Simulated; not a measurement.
**Run report: SrMnO3, geometry relaxation (part 1 of 3)**

The run: geometry relaxation of SrMnO3 (P6₃/mmc, 20 atoms in the cell). Method and program: DFT r2SCAN, scalar-relativistic, plane waves, PAW, spin-polarised.

The structure derives from an entry of the Crystallography Open Database. Figures and captions count atoms from 1; the log counts them from 0 in places.

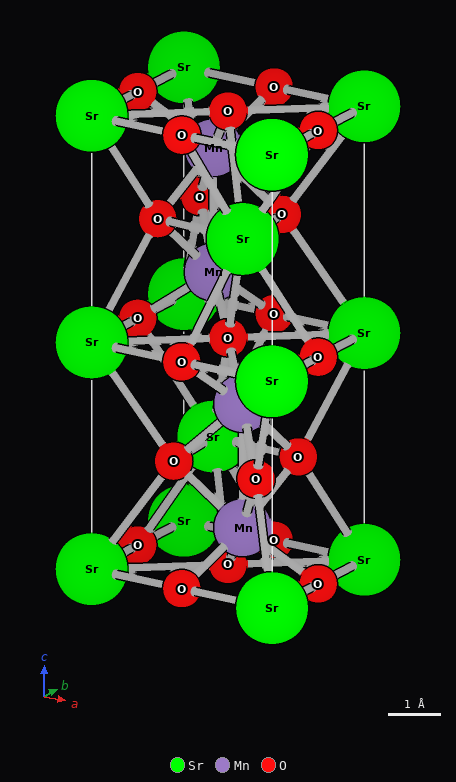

The starting structure (ball-and-stick view of the cell of the calculation, seen slightly off an axis).

**The input**
```yaml
crystal:
  lattice:
    - [5.404148577, 0.0, 0.0]
    - [-2.7020742885, 4.6801299535, 0.0]
    - [0.0, 0.0, 8.9829221932]
  atoms:
    - { symbol: Sr, position: [0.0, 0.0, -1.79e-08] }
    - { symbol: Sr, position: [0.0, 0.0, 0.4999999821] }
    - { symbol: Sr, position: [0.3333333333, 0.6666666667, 0.250000064] }
    - { symbol: Sr, position: [0.6666666667, 0.3333333333, 0.750000064] }
    - { symbol: Mn, position: [0.3333333333, 0.6666666667, 0.6131072274], spin: 2.62 }
    - { symbol: Mn, position: [0.6666666667, 0.3333333333, 0.1131072274], spin: 2.62 }
    - { symbol: Mn, position: [0.3333333333, 0.6666666667, 0.8868927573], spin: -2.62 }
    - { symbol: Mn, position: [0.6666666667, 0.3333333333, 0.3868927573], spin: -2.62 }
    - { symbol: O, position: [0.8189731246, 0.6379462491, 0.2499999893] }
    - { symbol: O, position: [0.1810268754, 0.8189731246, 0.7499999893] }
    - { symbol: O, position: [0.3620537509, 0.1810268754, 0.2499999893] }
    - { symbol: O, position: [0.1810268754, 0.3620537509, 0.7499999893] }
    - { symbol: O, position: [0.8189731246, 0.1810268754, 0.2499999893] }
    - { symbol: O, position: [0.6379462491, 0.8189731246, 0.7499999893] }
    - { symbol: O, position: [0.4999999943, -1.15e-08, 5.0e-10] }
    - { symbol: O, position: [0.5000000057, 0.4999999943, 0.5000000005] }
    - { symbol: O, position: [1.15e-08, 0.5000000057, 5.0e-10] }
    - { symbol: O, position: [0.5000000057, 1.15e-08, 0.5000000005] }
    - { symbol: O, position: [0.4999999943, 0.5000000057, 5.0e-10] }
    - { symbol: O, position: [-1.15e-08, 0.4999999943, 0.5000000005] }
basis:
  ecutwfc: 500
  ecutrho_ratio: 4
kpoints:
  mp_grid: { grid: [6, 6, 4] }
hamiltonian:
  xc: r2scan
scf:
  occupations: { method: gaussian, width: 0.05 }
output:
  forces: true
  stress: true
  eigenvalues: true
  populations: true
magnetization:
  spin_polarized: true
relax:
  f_tol: 0.01
  max_steps: 40
  cell: { stress_tol: 0.1, fix: [volume] }
```

Run as:
```bash
dft run input.yaml --threads 8 --pin off --max-ram 22528MiB --backend cpu --events-out ev --progress --plain --runs-dir out
```

**What the program printed**
```
Engine: dft, x86_64-unknown-linux-gnu
Pseudopotentials: kind: paw
Pseudopotential: Sr, paw, valence charge 10, recommended cutoff 500 eV (meta_gga), Sr.paw
Pseudopotential: Mn, paw, valence charge 15, recommended cutoff 500 eV (meta_gga), Mn.paw
Pseudopotential: O, paw, valence charge 6, recommended cutoff 500 eV (meta_gga), O.paw
Functional definition: r2SCAN
  parameter k0 = 0.174
  parameter k1 = 0.065
  parameter a1 = 4.9479
  exchange = r2scan_x(k0 = k0, k1 = k1, a1 = a1)
  correlation = r2scan_c
Crystal: 20 atoms, lattice volume = 227.197 Å³
Basis set: ecut = 500 eV, 5721 PW (Γ), exchange–correlation on 160×160×288 points (64 copies of the dense FFT grid, shifted against one another)
Bands: 112, of which v1, the nominal top of the filled ones, is band 86 counted from 1 (85 counted from 0)
Symmetry: 12 space group operations
Space group: P63mc (ITA 186), of the structure as read, at distance tolerance 6.1e-5 Å
Magnetic group: BNS 194.265 (UNI 1495), of the structure as read, at distance tolerance 6.1e-5 Å
k-points: 21 of 144 (time reversal used)
Non-local potential: Sr, projectors of the file, l = 0: 3, l = 1: 2, l = 2: 2
Non-local potential: Mn, projectors of the file, l = 0: 3, l = 1: 2, l = 2: 3, l = 3: 1
Non-local potential: O, projectors of the file, l = 0: 2, l = 1: 2, l = 2: 1
PAW form: soft (Blöchl's): semilocal exchange-correlation on the pseudo side does not see the compensation charge
PAW frozen core: Sr, regenerated for the run's functional (the file was generated under x = pbe(κ = 0.804, μ = 0.2195149727645171), c = pbe(β = 0.06672455060314922))
PAW frozen core: Mn, regenerated for the run's functional (the file was generated under x = pbe(κ = 0.804, μ = 0.2195149727645171), c = pbe(β = 0.06672455060314922))
PAW frozen core: O, regenerated for the run's functional (the file was generated under x = pbe(κ = 0.804, μ = 0.2195149727645171), c = pbe(β = 0.06672455060314922))
PAW one-centre angular grid: Sr, 302 points (default); XC on 160 Gauss nodes
PAW one-centre angular grid: Mn, 590 points (default); XC on 160 Gauss nodes
PAW one-centre angular grid: O, 302 points (default); XC on 160 Gauss nodes
Initial density: superposition of atomic densities (chi_scale 0.1, normalization cell, long waves kept (reshape's long-wave potential 0.00 eV rms))
Starting moments: Σ|m| = 10.48 μB on 4 of 20 sites
Starting magnetic order: antiferromagnet; an inversion exchanges its spin sublattices: spin-degenerate at every k-point
Initial wavefunctions: pseudopotential atomic-orbital guess
Functional: x = r2scan, c = r2scan; τ floored in thin density (d = 2e-4 eV/Å³)
iter 1 solved again at ethr=2.62e-3 eV; its pass at ethr=3.10e-3 eV (dr2=4.51e0 eV) is discarded
SCF iter   1: F=—  HF=-36677.865083 eV  |F-HF|=—  |Δ(HF+E_count)|=         —  Δρ=4.32e-2 (↑4.32e-2 ↓4.32e-2)  dr2=4.62e0  dr2_τ=2.47e-1  dr2_m=2.21e0  M=0.000 μB ∫|m|=11.786 μB  β_m=0.30  ethr=2.62e-3  ⟨swp⟩=2.9  Hψ=28682  notcnv=0
Mixer restart at iter 1: flushing history
preconditioner: auto → Resta (q_TF=auto, 2.605 Å⁻¹)  ε∞=5.3  [insulator: Δε(μ)=2.059 eV  Ē_g=13.653 eV  σ=0.050 eV  W_gap=1.00  n_scr=66 (ndim 8)  ℏωp=28.3 eV  f_vac=0.000  D(μ)=0.00/eV (n_scr^D=0)  ε∞_Penn≈5.3]
spin=Collinear: Resta preconditioning applied to the charge; magnetization (m = ρ↑ − ρ↓) channel mixes plain (no charge-response kernel on spin).
SCF iter   2: F=—  HF=-36678.867625 eV  |F-HF|=—  |Δ(HF+E_count)|=    1.00e0  Δρ=3.17e-2 (↑3.17e-2 ↓3.17e-2)  dr2=2.43e0  dr2_τ=6.46e-2  dr2_m=1.22e0  M=0.000 μB ∫|m|=11.832 μB  β_m=0.30  ethr=2.62e-3  ⟨swp⟩=3.0  Hψ=7795  notcnv=0  defer=672  κ⁻¹=1.0e0(r=1)
SCF iter   3: F=—  HF=-36680.244982 eV  |F-HF|=—  |Δ(HF+E_count)|=    1.38e0  Δρ=1.43e-2 (↑1.43e-2 ↓1.43e-2)  dr2=7.26e-1  dr2_τ=1.83e-2  dr2_m=2.17e-1  M=0.000 μB ∫|m|=11.899 μB  β_m=0.30  ethr=1.41e-3  ⟨swp⟩=2.0  Hψ=7734  notcnv=0  defer=726  κ⁻¹=1.7e-1(r=2)
SCF iter   4: F=—  HF=-36680.837539 eV  |F-HF|=—  |Δ(HF+E_count)|=   5.93e-1  Δρ=4.00e-3 (↑4.00e-3 ↓4.00e-3)  dr2=1.29e-1  dr2_τ=1.72e-3  dr2_m=3.51e-3  M=0.000 μB ∫|m|=11.903 μB  β_m=0.30  ethr=4.22e-4  ⟨swp⟩=3.0  Hψ=9058  notcnv=0  defer=798  κ⁻¹=2.5e-2(r=3)
SCF iter   5: F=—  HF=-36680.844068 eV  |F-HF|=—  |Δ(HF+E_count)|=         —  Δρ=2.71e-3 (↑2.71e-3 ↓2.71e-3)  dr2=4.16e-2  dr2_τ=6.67e-4  dr2_m=5.20e-3  M=0.000 μB ∫|m|=11.844 μB  β_m=0.30  ethr=7.52e-5  ⟨swp⟩=2.0  Hψ=5228  notcnv=0  defer=840
Mixer restart at iter 5: flushing history
SCF iter   6: F=—  HF=-36680.844405 eV  |F-HF|=—  |Δ(HF+E_count)|=   3.37e-4  Δρ=2.07e-3 (↑2.07e-3 ↓2.07e-3)  dr2=2.61e-2  dr2_τ=3.51e-4  dr2_m=2.83e-3  M=0.000 μB ∫|m|=11.838 μB  β_m=0.30  ethr=2.42e-5  ⟨swp⟩=2.0  Hψ=4930  notcnv=0  defer=840  κ⁻¹=1.0e0(r=1)
SCF iter   7: F=—  HF=-36680.846498 eV  |F-HF|=—  |Δ(HF+E_count)|=   2.09e-3  Δρ=4.09e-4 (↑4.09e-4 ↓4.09e-4)  dr2=1.00e-3  dr2_τ=2.73e-5  dr2_m=4.84e-5  M=0.000 μB ∫|m|=11.813 μB  β_m=0.30  ethr=1.52e-5  ⟨swp⟩=2.0  Hψ=7178  notcnv=0  defer=840  κ⁻¹=4.2e-3(r=2)
SCF iter   8: F=—  HF=-36680.846853 eV  |F-HF|=—  |Δ(HF+E_count)|=   3.55e-4  Δρ=3.08e-4 (↑3.08e-4 ↓3.08e-4)  dr2=6.30e-4  dr2_τ=1.13e-5  dr2_m=2.99e-5  M=0.000 μB ∫|m|=11.813 μB  β_m=0.30  ethr=5.82e-7  ⟨swp⟩=1.0  Hψ=4840  notcnv=0  defer=840  κ⁻¹=1.8e-3(r=3)
SCF iter   9: F=—  HF=-36680.847174 eV  |F-HF|=—  |Δ(HF+E_count)|=   3.21e-4  Δρ=1.03e-4 (↑1.03e-4 ↓1.03e-4)  dr2=7.84e-5  dr2_τ=9.47e-7  dr2_m=7.29e-6  M=0.000 μB ∫|m|=11.810 μB  β_m=0.30  ethr=3.67e-7  ⟨swp⟩=2.0  Hψ=6452  notcnv=0  defer=840  κ⁻¹=2.8e-4(r=4)
SCF iter  10: F=—  HF=-36680.847146 eV  |F-HF|=—  |Δ(HF+E_count)|=   2.80e-5  Δρ=5.52e-5 (↑5.52e-5 ↓5.52e-5)  dr2=1.70e-5  dr2_τ=3.90e-7  dr2_m=2.67e-7  M=0.000 μB ∫|m|=11.809 μB  β_m=0.30  ethr=4.56e-8  ⟨swp⟩=2.0  Hψ=6476  notcnv=0  defer=840  κ⁻¹=9.5e-5(r=5)
SCF iter  11: F=—  HF=-36680.847162 eV  |F-HF|=—  |Δ(HF+E_count)|=   1.51e-5  Δρ=3.36e-5 (↑3.36e-5 ↓3.36e-5)  dr2=7.25e-6  dr2_τ=1.40e-7  dr2_m=2.15e-7  M=0.000 μB ∫|m|=11.809 μB  β_m=0.30  ethr=9.88e-9  ⟨swp⟩=2.0  Hψ=6446  notcnv=0  defer=840  κ⁻¹=3.9e-5(r=6)
SCF iter  12: F=—  HF=-36680.847169 eV  |F-HF|=—  |Δ(HF+E_count)|=   7.32e-6  Δρ=1.16e-5 (↑1.16e-5 ↓1.16e-5)  dr2=9.97e-7  dr2_τ=1.24e-8  dr2_m=7.70e-8  M=0.000 μB ∫|m|=11.808 μB  β_m=0.30  ethr=4.21e-9  ⟨swp⟩=2.0  Hψ=8304  notcnv=0  defer=840  κ⁻¹=4.9e-6(r=7)
SCF iter  13: F=—  HF=-36680.847168 eV  |F-HF|=—  |Δ(HF+E_count)|=   6.43e-7  Δρ=6.41e-6 (↑6.41e-6 ↓6.41e-6)  dr2=2.15e-7  dr2_τ=4.33e-9  dr2_m=1.08e-8  M=0.000 μB ∫|m|=11.808 μB  β_m=0.30  ethr=5.80e-10  ⟨swp⟩=2.0  Hψ=6448  notcnv=0  defer=840  κ⁻¹=1.2e-6(r=8)
SCF iter  14: F=—  HF=-36680.847168 eV  |F-HF|=—  |Δ(HF+E_count)|=   8.82e-8  Δρ=3.91e-6 (↑3.91e-6 ↓3.91e-6)  dr2=8.09e-8  dr2_τ=1.39e-9  dr2_m=9.46e-10  M=0.000 μB ∫|m|=11.808 μB  β_m=0.30  ethr=1.25e-10  ⟨swp⟩=2.0  Hψ=8304  notcnv=0  defer=840  κ⁻¹=5.0e-7(r=8)
SCF iter  15: F=-36680.847168 eV  HF=-36680.847168 eV  |F-HF|=6.32e-9  |Δ(HF+E_count)|=   1.17e-7  Δρ=1.61e-6 (↑1.61e-6 ↓1.61e-6)  dr2=9.23e-9  dr2_τ=2.95e-10  dr2_m=1.70e-9  M=0.000 μB ∫|m|=11.808 μB  ethr=4.70e-11  ⟨swp⟩=10.2  Hψ=26940  notcnv=0
SCF 1 converged in 15 iterations: F = -36680.847168 eV  dr2 = 9.23e-9
  greatest PAW one-centre occupation: 1.000 electrons in one spin orbital (limit 2), on the Mn atom at site 4 (counted from 0), in its partial waves of l = 1
relax step   1: F+E_penalty+E_count = -36680.84716847 eV  Δ(F+E_penalty+E_count) = +0.000e0 eV  max|allowed force component| = 2.927e-1 eV/Å  Δτ_max = 0.0000 Å  P = +3.624 GPa  Ω = 227.197 Å³  fix = [volume]  reactions: volume +3.624 GPa  (15 SCF iters, dr2 threshold 1.00e-7 eV, accepted)
Basis set: ecut = 500 eV, 5709 PW (Γ), exchange–correlation on 160×160×288 points (64 copies of the dense FFT grid, shifted against one another)
Initial density: handed on by an earlier stage of this run
Starting moments: Σ|m| = 10.48 μB on 4 of 20 sites; this step starts from the density that it was given
Initial wavefunctions: those handed on with the density
iter 1 solved again at ethr=2.05e-6 eV; its pass at ethr=3.10e-3 eV (dr2=3.53e-3 eV) is discarded
SCF iter   1: F=—  HF=-36680.853755 eV  |F-HF|=—  |Δ(HF+E_count)|=         —  Δρ=8.89e-4 (↑8.89e-4 ↓8.89e-4)  dr2=3.45e-3  dr2_τ=4.65e-3  dr2_m=4.09e-4  M=0.000 μB ∫|m|=11.816 μB  β_m=0.30  ethr=2.05e-6  ⟨swp⟩=2.1  Hψ=18506  notcnv=0
preconditioner: auto → Resta (q_TF=auto, 2.605 Å⁻¹)  ε∞=5.3  [insulator: Δε(μ)=2.481 eV  Ē_g=13.674 eV  σ=0.050 eV  W_gap=1.00  n_scr=66 (ndim 8)  ℏωp=28.3 eV  f_vac=0.004  D(μ)=0.00/eV (n_scr^D=0)  ε∞_Penn≈5.3]
spin=Collinear: Resta preconditioning applied to the charge; magnetization (m = ρ↑ − ρ↓) channel mixes plain (no charge-response kernel on spin).
SCF iter   2: F=—  HF=-36680.854465 eV  |F-HF|=—  |Δ(HF+E_count)|=   7.10e-4  Δρ=5.13e-4 (↑5.13e-4 ↓5.13e-4)  dr2=6.90e-4  dr2_τ=2.45e-5  dr2_m=2.18e-4  M=0.000 μB ∫|m|=11.814 μB  β_m=0.30  ethr=2.00e-6  ⟨swp⟩=2.0  Hψ=8256  notcnv=0  κ⁻¹=1.0e0(r=1)
SCF iter   3: F=—  HF=-36680.854673 eV  |F-HF|=—  |Δ(HF+E_count)|=   2.08e-4  Δρ=2.97e-4 (↑2.97e-4 ↓2.97e-4)  dr2=9.25e-5  dr2_τ=8.38e-6  dr2_m=8.97e-5  M=0.000 μB ∫|m|=11.815 μB  β_m=0.30  ethr=4.01e-7  ⟨swp⟩=2.0  Hψ=8292  notcnv=0  κ⁻¹=6.8e-2(r=2)
SCF iter   4: F=—  HF=-36680.855022 eV  |F-HF|=—  |Δ(HF+E_count)|=   3.49e-4  Δρ=1.99e-4 (↑1.99e-4 ↓1.99e-4)  dr2=6.65e-5  dr2_τ=3.47e-6  dr2_m=3.58e-5  M=0.000 μB ∫|m|=11.816 μB  β_m=0.30  ethr=5.38e-8  ⟨swp⟩=2.0  Hψ=7158  notcnv=0  κ⁻¹=2.1e-3(r=3)
SCF iter   5: F=—  HF=-36680.855468 eV  |F-HF|=—  |Δ(HF+E_count)|=   4.47e-4  Δρ=1.05e-4 (↑1.05e-4 ↓1.05e-4)  dr2=4.17e-5  dr2_τ=7.10e-7  dr2_m=1.13e-5  M=0.000 μB ∫|m|=11.820 μB  β_m=0.30  ethr=3.87e-8  ⟨swp⟩=2.0  Hψ=8308  notcnv=0  κ⁻¹=1.1e-4(r=4)
SCF iter   6: F=—  HF=-36680.855619 eV  |F-HF|=—  |Δ(HF+E_count)|=   1.51e-4  Δρ=7.77e-5 (↑7.77e-5 ↓7.77e-5)  dr2=2.77e-5  dr2_τ=3.47e-7  dr2_m=6.72e-6  M=0.000 μB ∫|m|=11.822 μB  β_m=0.30  ethr=2.42e-8  ⟨swp⟩=2.0  Hψ=6544  notcnv=0  κ⁻¹=6.3e-5(r=5)
SCF iter   7: F=—  HF=-36680.855688 eV  |F-HF|=—  |Δ(HF+E_count)|=   6.86e-5  Δρ=3.67e-5 (↑3.67e-5 ↓3.67e-5)  dr2=6.70e-6  dr2_τ=1.03e-7  dr2_m=3.29e-7  M=0.000 μB ∫|m|=11.827 μB  β_m=0.30  ethr=1.61e-8  ⟨swp⟩=2.7  Hψ=8512  notcnv=0  κ⁻¹=2.0e-5(r=6)
SCF iter   8: F=—  HF=-36680.855708 eV  |F-HF|=—  |Δ(HF+E_count)|=   2.06e-5  Δρ=1.49e-5 (↑1.49e-5 ↓1.49e-5)  dr2=1.01e-6  dr2_τ=2.40e-8  dr2_m=4.42e-8  M=0.000 μB ∫|m|=11.826 μB  β_m=0.30  ethr=3.90e-9  ⟨swp⟩=2.0  Hψ=8148  notcnv=0  κ⁻¹=9.3e-6(r=7)
SCF iter   9: F=—  HF=-36680.855712 eV  |F-HF|=—  |Δ(HF+E_count)|=   3.15e-6  Δρ=1.70e-5 (↑1.70e-5 ↓1.70e-5)  dr2=2.51e-6  dr2_τ=1.57e-8  dr2_m=2.21e-8  M=0.000 μB ∫|m|=11.826 μB  β_m=0.30  ethr=5.88e-10  ⟨swp⟩=2.0  Hψ=8304  notcnv=0  κ⁻¹=4.3e-6(r=8)
SCF iter  10: F=-36680.855711 eV  HF=-36680.855711 eV  |F-HF|=3.37e-7  |Δ(HF+E_count)|=   3.31e-7  Δρ=7.88e-6 (↑7.88e-6 ↓7.88e-6)  dr2=5.31e-7  dr2_τ=4.06e-9  dr2_m=8.73e-9  M=0.000 μB ∫|m|=11.826 μB  ethr=5.88e-10  ⟨swp⟩=4.1  Hψ=16765  notcnv=0
SCF 2 converged in 10 iterations: F = -36680.855711 eV  dr2 = 5.31e-7
[... from here on the iterations of each SCF are left out, up to the last one ...]
relax step   2: F+E_penalty+E_count = -36680.85571093 eV  Δ(F+E_penalty+E_count) = -8.542e-3 eV  max|allowed force component| = 1.123e-1 eV/Å  Δτ_max = 0.0083 Å  P = +3.132 GPa  Ω = 227.197 Å³  energy of the carried Pulay correction = +9.352e-17 eV  fix = [volume]  reactions: volume +3.132 GPa  (10 SCF iters, dr2 threshold 2.00e-6 eV, accepted)
preconditioner: auto → Resta (q_TF=auto, 2.605 Å⁻¹)  ε∞=5.3  [insulator: Δε(μ)=2.477 eV  Ē_g=13.674 eV  σ=0.050 eV  W_gap=1.00  n_scr=66 (ndim 8)  ℏωp=28.3 eV  f_vac=0.004  D(μ)=0.00/eV (n_scr^D=0)  ε∞_Penn≈5.3]
spin=Collinear: Resta preconditioning applied to the charge; magnetization (m = ρ↑ − ρ↓) channel mixes plain (no charge-response kernel on spin).
SCF 3 converged in 9 iterations: F = -36680.857067 eV  dr2 = 4.33e-8
relax step   3: F+E_penalty+E_count = -36680.85706653 eV  Δ(F+E_penalty+E_count) = -1.356e-3 eV  max|allowed force component| = 5.017e-2 eV/Å  Δτ_max = 0.0033 Å  P = +2.931 GPa  Ω = 227.197 Å³  energy of the carried Pulay correction = +9.352e-16 eV  fix = [volume]  reactions: volume +2.931 GPa  (9 SCF iters, dr2 threshold 7.88e-7 eV, accepted)
preconditioner: auto → Resta (q_TF=auto, 2.605 Å⁻¹)  ε∞=5.3  [insulator: Δε(μ)=2.483 eV  Ē_g=13.675 eV  σ=0.050 eV  W_gap=1.00  n_scr=66 (ndim 8)  ℏωp=28.3 eV  f_vac=0.004  D(μ)=0.00/eV (n_scr^D=0)  ε∞_Penn≈5.3]
spin=Collinear: Resta preconditioning applied to the charge; magnetization (m = ρ↑ − ρ↓) channel mixes plain (no charge-response kernel on spin).
SCF 4 converged in 8 iterations: F = -36680.857192 eV  dr2 = 8.55e-8
relax step   4: F+E_penalty+E_count = -36680.85719176 eV  Δ(F+E_penalty+E_count) = -1.252e-4 eV  max|allowed force component| = 1.476e-2 eV/Å  Δτ_max = 0.0006 Å  P = +2.912 GPa  Ω = 227.197 Å³  energy of the carried Pulay correction = +5.611e-15 eV  fix = [volume]  reactions: volume +2.912 GPa  (8 SCF iters, dr2 threshold 1.57e-7 eV, accepted)
preconditioner: auto → Resta (q_TF=auto, 2.605 Å⁻¹)  ε∞=5.3  [insulator: Δε(μ)=2.485 eV  Ē_g=13.676 eV  σ=0.050 eV  W_gap=1.00  n_scr=66 (ndim 8)  ℏωp=28.3 eV  f_vac=0.004  D(μ)=0.00/eV (n_scr^D=0)  ε∞_Penn≈5.3]
spin=Collinear: Resta preconditioning applied to the charge; magnetization (m = ρ↑ − ρ↓) channel mixes plain (no charge-response kernel on spin).
SCF 5 converged in 7 iterations: F = -36680.857202 eV  dr2 = 6.82e-9
```

Run time: the r2SCAN fixed-volume relaxation behind this (20 atoms in its input) took 1.8 min of wall time on 8 threads of Intel Xeon 6975P-C (Granite Rapids), with a peak memory of 2.5 GiB. The host was shared, so the time is rough. The program was a development build.
